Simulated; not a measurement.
# Monolayer YBrO as photoemission might map it

A single sheet of YBrO, cut from the crystal (space group R3̄m), with relaxed atoms (a = 3.833 Å in the plane). On the left, the states along lines of the zone; on the right, cuts at fixed wave vector, each scaled to its own maximum. Computed with PBEsol (a plane-wave cutoff of 420 eV and 12 × 12 × 1 k-points). Zero is the highest filled state on the path.

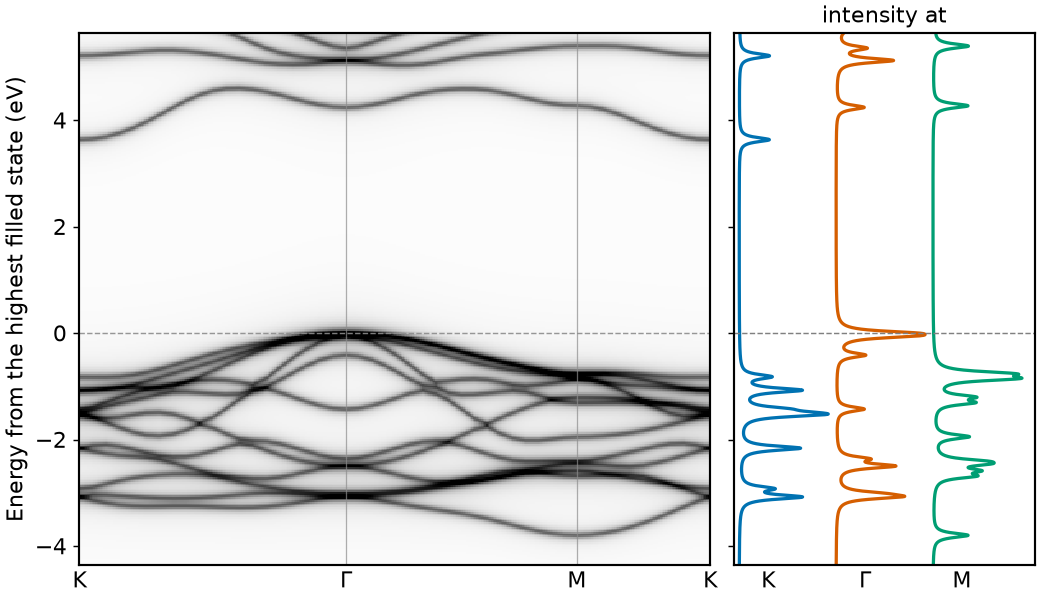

The highest filled state on the path lies at Γ, the lowest empty one at K: an indirect gap of 3.63 eV, with 4.24 eV for the smallest vertical step, at Γ. The curve at K has its uppermost filled peaks at −0.82 and −1.07 eV.

For this picture levels are drawn 100 meV wide (full width at half height), and joined by number between the computed points, so a crossing can look like a narrow gap; dark means much weight. Intensities here are pure spectral weight; light polarisation and matrix elements would change them. Photoemission itself sees only the part below zero. Whether YBrO takes this crystal structure at room conditions isn't tested here. Gaps from this functional are too small as a rule. Spin–orbit coupling is left out; a second run with it takes the gap on the mesh from 3.63 to 3.46 eV.

Measured cost: 5.1 s on 8 threads of Arm Neoverse V1, shared host (SCF, states at listed k-points, fields at the nuclei and DOS, PBEsol, YBrO, 6 atoms, k-mesh 12×12×1, cutoff 420 eV).
